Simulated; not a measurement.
# ScCl₃ seen along its three axes

ScCl₃ (space group R3̄, No. 148), with a = 6.412 Å and c = 18.301 Å. The picture shows the structure after relaxing cell and atoms with r²SCAN.

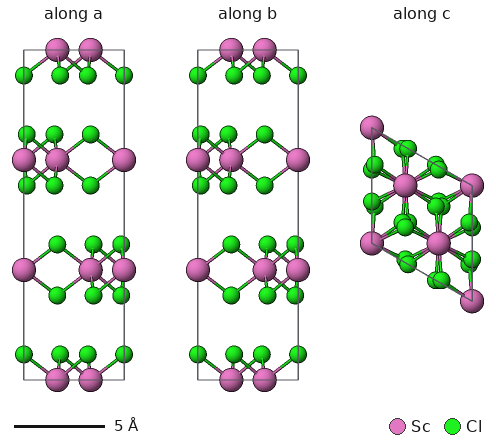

Down c the outline of the cell is a rhombus with angles of 60° and 120°, 6.41 Å on a side. The other two views show the cell's height c = 18.30 Å.

The run says nothing on whether this crystal structure is the stable one.

The run (cell relaxation, r2SCAN, ScCl3, 8 atoms, k-mesh 5×5×5, cutoff 500 eV) took 81 s on 1 thread of Arm Neoverse V1, shared host.
